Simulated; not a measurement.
## C₂H₃AlF₂: single-point calculation

C₂H₃AlF₂, multiplicity 3, computed with UKS PBE-QIDH/def2-mTZVPP.

Some settings of this run were made unusual or wrong on purpose. The geometry comes from this level: PBE0-D4/def2-TZVP. Figures and captions count atoms from 1; the log counts them from 0 in places.

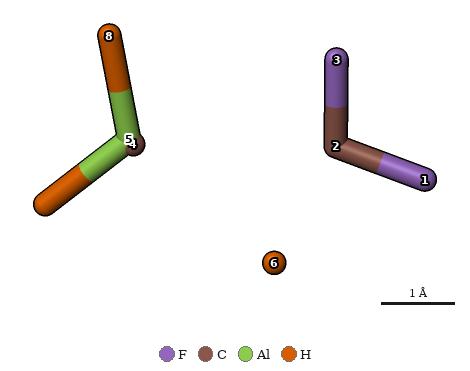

Figure 1. The structure as given in the input (stick view, seen at a tilt; atoms are numbered from 1 in the order of the input). Sticks mark near contacts.

Input file
```yaml
crystal:
  periodic: [false, false, false]
  atoms:
    - {symbol: F, position_ang: [1.337697, -0.238157, 2.225363]}
    - {symbol: C, position_ang: [0.666568, -0.429616, 1.110776]}
    - {symbol: F, position_ang: [0.523735, -1.724198, 0.934507]}
    - {symbol: C, position_ang: [-0.718827, 0.226592, -1.272996]}
    - {symbol: Al, position_ang: [-0.768827, 0.176592, -1.322996]}
    - {symbol: H, position_ang: [0.442092, 1.519233, 0.640545]}
    - {symbol: H, position_ang: [-1.240482, 1.431461, -2.166965]}
    - {symbol: H, position_ang: [-1.079799, -1.305996, -1.779321]}
basis:
  gaussian: {orbitals: def2-mTZVPP}
magnetization: {spin_polarized: true, initial_magnetization: 2}
hamiltonian: {xc: {name: PBE-QIDH}}
accuracy: high
output: {forces: true}
```

Run on 2 threads of Arm Neoverse V1, 23 GiB of memory available, shared host.

Run as:
```bash
dft run in.yaml --threads 2 --pin off --events-out ev --progress --plain --max-ram 4352MiB
```

Log
```
Functional definition: PBE-QIDH
  name "PBE-QIDH"
  cite "Brémond, Sancho-García, Pérez-Jiménez & Adamo, J. Chem. Phys. 141, 031101 (2014) doi:10.1063/1.4890314"
  cite "Perdew, Burke & Ernzerhof, Phys. Rev. Lett. 77, 3865 (1996) doi:10.1103/PhysRevLett.77.3865"
  parameter a = 3^(-1/3)
  parameter c = 1/3
  exchange = (1 - a)*pbe_x + a*exact_x
  correlation = (1 - c)*pbe_c + c*(mp2_os + mp2_ss)
2395 factors; integrals over basis functions are off by at most 2.5e-8 eV
mean field evaluation 1: about -6385.6988 eV, gradient 5.7e1 eV
mean field evaluation 2: about -6387.2188 eV, gradient 5.6e1 eV
mean field evaluation 4: about -6392.8486 eV, gradient 1.1e1 eV
mean field evaluation 8: about -6393.2363 eV, gradient 8.1e-1 eV
mean field evaluation 16: about -6393.2588 eV, gradient 9.9e-3 eV
mean field evaluation 32: about -6393.2589 eV, gradient 9.6e-8 eV
mean field evaluation 64: about -6391.7856 eV, gradient 4.4e0 eV
mean field -6393.25885266 eV, -234.9479293286 hartree, gradient 3.0e-8 eV, S^2 2.008730; 4 other end points of the search recorded, 0 dependent functions left out
9 core orbitals not correlated: weight in the atoms' cores, before any rotation towards them, 0.654 or more for the frozen orbitals, at most 0.094 for the correlated occupied ones
reference -6393.25885375 eV, -234.9479293687 hartree; 15, 13 occupied and 99, 101 virtual orbitals, 2395 factors
second order -19.58760223 eV of doubles, -0.00000000 eV of singles
the calculation of the forces begins
Total energy: -6399.78805449 eV, -235.1878730705 hartree
Atom 0 at     1.337697    -0.238157     2.225363 Å, force    -0.815662    -0.761720    -1.269815 eV/Å
Atom 1 at     0.666568    -0.429616     1.110776 Å, force     0.726640    -1.205037     0.672975 eV/Å
Atom 2 at     0.523735    -1.724198     0.934507 Å, force     0.303733     1.654868     0.681388 eV/Å
Atom 3 at    -0.718827     0.226592    -1.272996 Å, force 74425.639653 74463.649833 74436.909231 eV/Å
Atom 4 at    -0.768827     0.176592    -1.322996 Å, force -74422.245731 -74465.681301 -74432.001711 eV/Å
Atom 5 at     0.442092     1.519233     0.640545 Å, force    -0.183657     0.509843    -0.256509 eV/Å
Atom 6 at    -1.240482     1.431461    -2.166965 Å, force    -1.461830     3.749230    -2.685590 eV/Å
Atom 7 at    -1.079799    -1.305996    -1.779321 Å, force    -1.963146    -1.915717    -2.049968 eV/Å
Dipole moment:     0.480785     0.719960     0.722579 e Å
```

What the run reported

- outcome: converged
- total energy: −6399.7881 eV
- mean-field energy: −6393.2589 eV
- ⟨S²⟩: 2.009
- SCF solution under orbital rotations: stable
- largest force (length of the vector): 128937.444 eV/Å
- dipole moment: 5.42 D
- wall time: 81 s (CPU time 2.7 min)
- peak memory: 0.95 GiB

What went wrong

The input was spoiled on purpose: two atoms are placed far too close. The run converged all the same; its numbers are those of the faulty input and shouldn't be used.
